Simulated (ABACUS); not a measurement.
**Band-structure run, with input and output: Sn**

System: Sn (2 atoms in the cell).
Method: Kohn-Sham DFT of a periodic cell, HCTH407, SG15 ONCV 1.2 PBE, no spin polarisation (ABACUS 3.10.1).

The structure derives from an entry of the Crystallography Open Database. It belongs to a series of runs on one base structure; here: bands on the converged density.

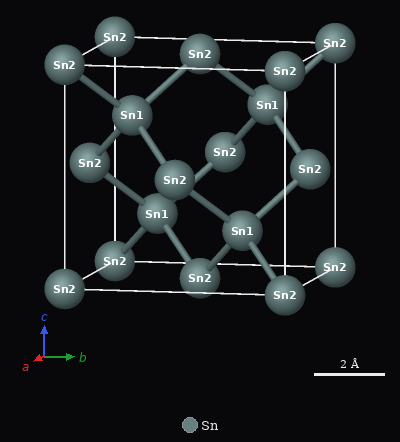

Fig. 1: The structure (ball-and-stick view of the cell 4 times as large as that of the calculation, set on its symmetry axes, seen slightly off an axis; atoms are numbered from 1 in the order of the input). Near neighbours in the crystal (not all of them lie inside the picture): Sn has 4 Sn at 2.80 Å.

## Input
```
INPUT_PARAMETERS
suffix              Sn
calculation         nscf
basis_type          pw
pseudo_dir          ./
symmetry            -1
dft_functional      GGA_XC_HCTH_407
ecutwfc             73.0
pseudo_rcut         10
nspin               1
nbands              24
ks_solver           dav
smearing_method     fd
smearing_sigma      0.00367493
scf_thr             1e-08
scf_nmax            100
mixing_type         broyden
mixing_beta         0.7
init_chg            file
pw_diag_thr         1e-07
out_band            1
kpar                4
```

## File STRU
```
ATOMIC_SPECIES
Sn 118.7100 Sn_ONCV_PBE-1.2.upf

LATTICE_CONSTANT
1.8897261246

LATTICE_VECTORS
0.0000000000 3.2333428000 3.2333428000
3.2333428000 0.0000000000 3.2333428000
3.2333428000 3.2333428000 0.0000000000

ATOMIC_POSITIONS
Direct

Sn
0.0
2
0.2500000000 0.2500000000 0.2500000000 1 1 1
0.0000000000 0.0000000000 0.0000000000 1 1 1
```

## File KPT
```
K_POINTS
12
Line
0.00000000 0.00000000 0.00000000 10 // G
0.50000000 0.00000000 0.50000000 10 // X
0.50000000 0.25000000 0.75000000 10 // W
0.37500000 0.37500000 0.75000000 10 // K
0.00000000 0.00000000 0.00000000 10 // G
0.50000000 0.50000000 0.50000000 10 // L
0.62500000 0.25000000 0.62500000 10 // U
0.50000000 0.25000000 0.75000000 10 // W
0.50000000 0.50000000 0.50000000 10 // L
0.37500000 0.37500000 0.75000000 1 // K
0.62500000 0.25000000 0.62500000 10 // U
0.50000000 0.00000000 0.50000000 1 // X
```

Run on 4 threads of AMD EPYC (Zen 4), 16 GiB of memory available, shared host.

Command:
```bash
OMP_NUM_THREADS=1 mpirun -np 4 abacus > log
```

## What the program printed
```
ABACUS v3.10.1

               Atomic-orbital Based Ab-initio Computation at UStc

 ------------------------------------------------------------------------------------

 READING GENERAL INFORMATION
                           global_out_dir = OUT.Sn/
                           global_in_card = INPUT
                               pseudo_dir = ./
                              orbital_dir =
                                    DSIZE = 4
                                    GSIZE = 1

 READING UNITCELL INFORMATION
                                    ntype = 1
                  lattice constant (Bohr) = 1.88973
              lattice constant (Angstrom) = 1

 READING ATOM TYPE 1
                               atom label = Sn
                      L=0, number of zeta = 1
                      L=1, number of zeta = 1
                      L=2, number of zeta = 1
             number of atom for this type = 2

                        TOTAL ATOM NUMBER = 2
DIRECT COORDINATES
    atom                   x                   y                   z     mag                  vx                  vy                  vz
taud_Sn1            0.2500000000        0.2500000000        0.2500000000  0.0000        0.0000000000        0.0000000000        0.0000000000
taud_Sn2            0.0000000000        0.0000000000        0.0000000000  0.0000        0.0000000000        0.0000000000        0.0000000000

                          Volume (Bohr^3) = 456.228
                             Volume (A^3) = 67.6059

 Lattice vectors: (Cartesian coordinate: in unit of a_0)
                   +0            +3.23334            +3.23334
             +3.23334                  +0            +3.23334
             +3.23334            +3.23334                  +0
 Reciprocal vectors: (Cartesian coordinate: in unit of 2 pi/a_0)
            -0.154639           +0.154639           +0.154639
            +0.154639           -0.154639           +0.154639
            +0.154639           +0.154639           -0.154639
 The esolver type has been set to : ksdft_pw

                PAO radial cut off (Bohr) = 10

 Read in pseudopotential file is Sn_ONCV_PBE-1.2.upf
                     pseudopotential type = NC
          exchange-correlation functional = PBE
                 nonlocal core correction = 0
                        valence electrons = 14
                                     lmax = 2
                           number of zeta = 0
                     number of projectors = 6
                           L of projector = 0
                           L of projector = 0
                           L of projector = 1
                           L of projector = 1
                           L of projector = 2
                           L of projector = 2
 XC functional updated to : GGA_XC_HCTH_407
          exchange-correlation functional = GGA_XC_HCTH_407
     initial pseudo atomic orbital number = 0

 SETUP THE ELECTRONS NUMBER
            electron number of element Sn = 14
      total electron number of element Sn = 28
            AUTOSET number of electrons:  = 28
                           occupied bands = 14
                                   NBANDS = 24
                                   NLOCAL = 18

%%%%%%%%%%%%%%%%%%%%%%%%%%%%%%%%%%%%%%%%%%%%%%%%%%%%%%%%%%%%%%%%%%%%%%%%%%%%%%%%%%%%%%%%%%%%%%%%%%%%%%%%%%
 Warning: the number of valence electrons in pseudopotential > 4 for Sn: [Kr] 4d10 5s2 5p2
 Pseudopotentials with additional electrons can yield (more) accurate outcomes, but may be less efficient.
 If you're confident that your chosen pseudopotential is appropriate, you can safely ignore this warning.
%%%%%%%%%%%%%%%%%%%%%%%%%%%%%%%%%%%%%%%%%%%%%%%%%%%%%%%%%%%%%%%%%%%%%%%%%%%%%%%%%%%%%%%%%%%%%%%%%%%%%%%%%%

 SETUP THE PLANE WAVE BASIS
 energy cutoff for charge/potential (unit:Ry) = 292
            fft grid for charge/potential = [ 48, 48, 48 ]
                        fft grid division = [ 1, 1, 1 ]
        big fft grid for charge/potential = [ 48, 48, 48 ]
                                     nbxx = 110592
                                     nrxx = 110592

 SETUP PLANE WAVES FOR CHARGE/POTENTIAL
                    number of plane waves = 38517
                         number of sticks = 1507

 PARALLEL PW FOR CHARGE/POTENTIAL
     PROC   COLUMNS(POT)             PW
        1           1507          38517
 --------------- sum -------------------
        1           1507          38517
                            number of |g| = 371
                                  max |g| = 26.4001
                                  min |g| = 0

----------- Double Check Mixing Parameters Begin ------------
mixing_type: broyden
mixing_beta: 0.7
mixing_gg0: 1
mixing_gg0_min: 0.1
mixing_ndim: 8
----------- Double Check Mixing Parameters End ------------

 SETUP K-POINTS
                                    nspin = 1
                                   nkstot = 102
K-POINTS DIRECT COORDINATES
 KPOINTS    DIRECT_X    DIRECT_Y    DIRECT_Z  WEIGHT
       1  0.00000000  0.00000000  0.00000000  1.0000
       2  0.05000000  0.00000000  0.05000000  1.0000
       3  0.10000000  0.00000000  0.10000000  1.0000
       4  0.15000000  0.00000000  0.15000000  1.0000
       5  0.20000000  0.00000000  0.20000000  1.0000
       6  0.25000000  0.00000000  0.25000000  1.0000
       7  0.30000000  0.00000000  0.30000000  1.0000
       8  0.35000000  0.00000000  0.35000000  1.0000
       9  0.40000000  0.00000000  0.40000000  1.0000
      10  0.45000000  0.00000000  0.45000000  1.0000
      11  0.50000000  0.00000000  0.50000000  1.0000
      12  0.50000000  0.02500000  0.52500000  1.0000
      13  0.50000000  0.05000000  0.55000000  1.0000
      14  0.50000000  0.07500000  0.57500000  1.0000
      15  0.50000000  0.10000000  0.60000000  1.0000
      16  0.50000000  0.12500000  0.62500000  1.0000
      17  0.50000000  0.15000000  0.65000000  1.0000
      18  0.50000000  0.17500000  0.67500000  1.0000
      19  0.50000000  0.20000000  0.70000000  1.0000
      20  0.50000000  0.22500000  0.72500000  1.0000
      21  0.50000000  0.25000000  0.75000000  1.0000
      22  0.48750000  0.26250000  0.75000000  1.0000
      23  0.47500000  0.27500000  0.75000000  1.0000
      24  0.46250000  0.28750000  0.75000000  1.0000
      25  0.45000000  0.30000000  0.75000000  1.0000
      26  0.43750000  0.31250000  0.75000000  1.0000
      27  0.42500000  0.32500000  0.75000000  1.0000
      28  0.41250000  0.33750000  0.75000000  1.0000
      29  0.40000000  0.35000000  0.75000000  1.0000
      30  0.38750000  0.36250000  0.75000000  1.0000
[... 72 further k points ...]

           k-point number in this process = 26
       minimum distributed K point number = 25

[... K-POINTS CARTESIAN COORDINATES: 26 rows ...]

[... K-POINTS DIRECT COORDINATES: 26 rows ...]

 SETUP PLANE WAVES FOR WAVE FUNCTIONS
     energy cutoff for wavefunc (unit:Ry) = 73
              fft grid for wave functions = [ 48, 48, 48 ]
                    number of plane waves = 5817
                         number of sticks = 433

 PARALLEL PW FOR WAVE FUNCTIONS
     PROC   COLUMNS(POT)             PW
        1            433           5817
 --------------- sum -------------------
        1            433           5817

 SETUP NONLOCAL PSEUDOPOTENTIALS IN PLANE WAVE BASIS
 Sn non-local projectors:
 projector 1 L=0
 projector 2 L=0
 projector 3 L=1
 projector 4 L=1
 projector 5 L=2
 projector 6 L=2
      TOTAL NUMBER OF NONLOCAL PROJECTORS = 36

 Init Non-Local PseudoPotential table :
 Init Non-Local-Pseudopotential done.

                                     npwx = 4909

 -------------------------------------------
 NONSELF-CONSISTENT
 -------------------------------------------
                                 init_chg = file
 try to read charge from file
 Read in the charge density: OUT.Sn//Sn-CHARGE-DENSITY.restart

 PW ALGORITHM --------------- ION=   1  ELEC=   1--------------------------------

 k(1/102) Iter steps (avg)=13 threshold=1e-07
 k(2/102) Iter steps (avg)=14 threshold=1e-07
 k(3/102) Iter steps (avg)=14 threshold=1e-07
 k(4/102) Iter steps (avg)=14 threshold=1e-07
 k(5/102) Iter steps (avg)=14 threshold=1e-07
 k(6/102) Iter steps (avg)=14 threshold=1e-07
 k(7/102) Iter steps (avg)=16 threshold=1e-07
 k(8/102) Iter steps (avg)=21 threshold=1e-07
 k(9/102) Iter steps (avg)=20 threshold=1e-07
 k(10/102) Iter steps (avg)=16 threshold=1e-07
 k(11/102) Iter steps (avg)=14 threshold=1e-07
 k(12/102) Iter steps (avg)=14 threshold=1e-07
 k(13/102) Iter steps (avg)=15 threshold=1e-07
 k(14/102) Iter steps (avg)=16 threshold=1e-07
 k(15/102) Iter steps (avg)=18 threshold=1e-07
 k(16/102) Iter steps (avg)=19 threshold=1e-07
 k(17/102) Iter steps (avg)=23 threshold=1e-07
 k(18/102) Iter steps (avg)=22 threshold=1e-07
 k(19/102) Iter steps (avg)=22 threshold=1e-07
 k(20/102) Iter steps (avg)=22 threshold=1e-07
 k(21/102) Iter steps (avg)=22 threshold=1e-07
 k(22/102) Iter steps (avg)=19 threshold=1e-07
 k(23/102) Iter steps (avg)=19 threshold=1e-07
 k(24/102) Iter steps (avg)=18 threshold=1e-07
 k(25/102) Iter steps (avg)=18 threshold=1e-07
 k(26/102) Iter steps (avg)=17 threshold=1e-07
[... levels at 26 k points of this process ...]

 Density error is 0.00000000000
                          Error Threshold = 1.00000000000e-07
----------------------------------------------------------
     Energy           Rydberg                 eV
----------------------------------------------------------
 E_KohnSham     -242.1942309108      -3295.2215631140
 E_KS(sigma->0) -242.1939082022      -3295.2171724394
 E_Harris       -242.1942309108      -3295.2215631140
 E_band         -15.3797508514       -209.2522453992
 E_one_elec     -102.1120161482      -1389.3052538832
 E_Hartree      63.2093298451        860.0070526553
 E_xc           -30.4939195790       -414.8910606277
 E_Ewald        -172.7969796117      -2351.0235199093
 E_entropy(-TS) -0.0006454170        -0.0087813490
 E_descf        0.0000000000         0.0000000000
 E_exx          0.0000000000         0.0000000000
 E_Fermi        0.7106246754         9.6685447252
----------------------------------------------------------

 charge density convergence is achieved
 final etot is -3295.2215631 eV
 EFERMI = 9.6685447252 eV

 STATE ENERGY(eV) AND OCCUPATIONS    NSPIN == 1
 1/26 kpoint (Cartesian) = 0.0000 0.0000 0.0000 (4909 pws)
       1       -12.6083      0.0196078
       2       -12.6083      0.0196078
       3       -12.6083      0.0196078
       4       -12.5523      0.0196078
       5       -12.5523      0.0196078
       6       -12.2397      0.0196078
       7       -12.2397      0.0196078
       8       -12.2397      0.0196078
       9       -12.2362      0.0196078
      10       -12.2362      0.0196078
      11       -1.08793      0.0196078
      12        8.88893      0.0196078
      13        9.64622      0.0119573
      14        9.64622      0.0119573
      15        9.64622      0.0119573
      16        11.8364    2.90333e-21
      17        11.8364    2.90333e-21
      18        11.8364    2.90333e-21
      19        15.3521    8.43120e-52
      20        17.7059    3.02546e-72
      21        17.7059    3.02546e-72
      22        18.4846    5.21286e-79
      23        18.4846    5.21286e-79
      24        18.4846    5.21286e-79

 2/26 kpoint (Cartesian) = 0.0000 0.015464 0.0000 (4825 pws)
       1       -12.6106      0.0196078
       2       -12.6098      0.0196078
       3       -12.6098      0.0196078
       4       -12.5503      0.0196078
       5       -12.5461      0.0196078
       6       -12.2578      0.0196078
       7       -12.2381      0.0196078
       8       -12.2377      0.0196078
       9       -12.2377      0.0196078
      10       -12.2227      0.0196078
      11       -1.05566      0.0196078
      12        8.38891      0.0196078
      13        9.49523      0.0190140
      14        9.49523      0.0190140
      15        10.1321    1.84601e-06
      16        11.7532    1.53303e-20
      17        12.0289    6.17041e-23
      18        12.0289    6.17041e-23
      19        15.5118    3.45741e-53
      20        17.1658    1.48483e-67
      21        17.7348    1.69732e-72
      22        18.5488    1.44467e-79
      23        18.5488    1.44467e-79
      24        18.9590    3.94822e-83

 3/26 kpoint (Cartesian) = 0.0000 0.030928 0.0000 (4817 pws)
       1       -12.6148      0.0196078
       2       -12.6140      0.0196078
       3       -12.6140      0.0196078
       4       -12.5443      0.0196078
       5       -12.5305      0.0196078
       6       -12.2815      0.0196078
       7       -12.2437      0.0196078
       8       -12.2317      0.0196078
       9       -12.2317      0.0196078
      10       -12.2125      0.0196078
      11      -0.959006      0.0196078
      12        7.63835      0.0196078
      13        9.14932      0.0196072
      14        9.14932      0.0196072
      15        10.8243    1.79318e-12
      16        11.5444    9.96664e-19
      17        12.4988    5.11879e-27
      18        12.4988    5.11879e-27
      19        15.9487    5.54257e-57
      20        16.4272    3.87096e-61
      21        17.8216    2.99321e-73
      22        18.7416    3.05663e-81
      23        18.7416    3.05662e-81
      24        19.5306    4.28101e-88

 4/26 kpoint (Cartesian) = 0.0000 0.046392 0.0000 (4813 pws)
       1       -12.6204      0.0196078
       2       -12.6204      0.0196078
       3       -12.6174      0.0196078
       4       -12.5346      0.0196078
       5       -12.5090      0.0196078
       6       -12.3087      0.0196078
       7       -12.2530      0.0196078
       8       -12.2227      0.0196078
       9       -12.2227      0.0196078
      10       -12.2076      0.0196078
      11      -0.798437      0.0196078
      12        6.86932      0.0196078
      13        8.74727      0.0196078
      14        8.74727      0.0196078
      15        11.2854    1.77410e-16
      16        11.4343    9.01498e-18
      17        13.1050    2.77548e-32
      18        13.1050    2.77548e-32
      19        15.8420    4.68682e-56
      20        16.5832    1.70721e-62
      21        17.9664    1.65249e-74
      22        19.0636    4.87344e-84
      23        19.0636    4.87343e-84
      24        20.0042        0.00000

 5/26 kpoint (Cartesian) = 0.0000 0.061855 0.0000 (4829 pws)
       1       -12.6281      0.0196078
       2       -12.6281      0.0196078
       3       -12.6167      0.0196078
       4       -12.5214      0.0196078
       5       -12.4838      0.0196078
       6       -12.3384      0.0196078
       7       -12.2657      0.0196078
       8       -12.2117      0.0196078
       9       -12.2117      0.0196078
      10       -12.2079      0.0196078
      11      -0.574782      0.0196078
      12        6.10590      0.0196078
      13        8.35543      0.0196078
      14        8.35543      0.0196078
      15        11.0321    2.81259e-14
      16        11.8283    3.41368e-21
      17        13.7781    3.95470e-38
      18        13.7781    3.95470e-38
      19        15.5673    1.13928e-53
      20        17.3496    3.76366e-69
      21        18.1696    2.83770e-76
      22        19.5152    5.82625e-88
      23        19.5152    5.82624e-88
      24        20.4655        0.00000

 6/26 kpoint (Cartesian) = 0.0000 0.077319 0.0000 (4801 pws)
       1       -12.6361      0.0196078
       2       -12.6361      0.0196078
       3       -12.6119      0.0196078
       4       -12.5050      0.0196078
       5       -12.4561      0.0196078
       6       -12.3700      0.0196078
       7       -12.2815      0.0196078
       8       -12.2135      0.0196078
       9       -12.1998      0.0196078
      10       -12.1998      0.0196078
      11      -0.289239      0.0196078
      12        5.35610      0.0196078
      13        8.00237      0.0196078
      14        8.00237      0.0196078
      15        10.8165    2.09441e-12
      16        11.9035    7.58100e-22
      17        14.4854    2.84290e-44
      18        14.4854    2.84290e-44
      19        15.7129    6.19263e-55
      20        18.1954    1.69308e-76
      21        18.4317    1.50291e-78
      22        20.0949        0.00000
      23        20.0949        0.00000
      24        20.9801        0.00000

[... levels at 20 further k points ...]

 --------------------------------------------
 !FINAL_ETOT_IS -3295.221563113951 eV
 --------------------------------------------

 Output bands in file: OUT.Sn/BANDS_1.dat
```

## Standard output
```
ABACUS v3.10.1

               Atomic-orbital Based Ab-initio Computation at UStc

 dft_functional readin is: GGA_XC_HCTH_407
 dft_functional in pseudopot file is: PBE
 Please make sure this is what you need

%%%%%%%%%%%%%%%%%%%%%%%%%%%%%%%%%%%%%%%%%%%%%%%%%%%%%%%%%%%%%%%%%%%%%%%%%%%%%%%%%%%%%%%%%%%%%%%%%%%%%%%%%
 Warning: the number of valence electrons in pseudopotential > 4 for Sn: [Kr] 4d10 5s2 5p2
 Pseudopotentials with additional electrons can yield (more) accurate outcomes, but may be less efficient.
 If you're confident that your chosen pseudopotential is appropriate, you can safely ignore this warning.
%%%%%%%%%%%%%%%%%%%%%%%%%%%%%%%%%%%%%%%%%%%%%%%%%%%%%%%%%%%%%%%%%%%%%%%%%%%%%%%%%%%%%%%%%%%%%%%%%%%%%%%%%

 UNIFORM GRID DIM        : 48 * 48 * 48
 UNIFORM GRID DIM(BIG)   : 48 * 48 * 48
func,idGGA_XC_HCTH_407 164
 ---------------------------------------------------------
 ---------------------------------------------------------
 SPIN    KPOINTS         PROCESSORS  THREADS
 1       102             4           4
 ---------------------------------------------------------
 Use plane wave basis
 ---------------------------------------------------------
 ELEMENT NATOM       XC
 Sn      2
 ---------------------------------------------------------
 Initial plane wave basis and FFT box
 ---------------------------------------------------------
 -------------------------------------------
 NONSELF-CONSISTENT :
 -------------------------------------------
 START CHARGE      : file
 ITER       ETOT/eV          EDIFF/eV         DRHO     TIME/s
 DA1     -3.29522156e+03   0.00000000e+00   0.0000e+00  14.82
```

## Results in brief

| quantity | value |
| --- | --- |
| outcome | converged |
| space group (tolerance 0.01 Å) | Fd-3m (227) |
| electrons treated | 28 |
| Fermi energy of the self-consistent step | 9.628 eV |
| wall time | 15 s (CPU time 61 s) |
| peak memory | 0.56 GiB |
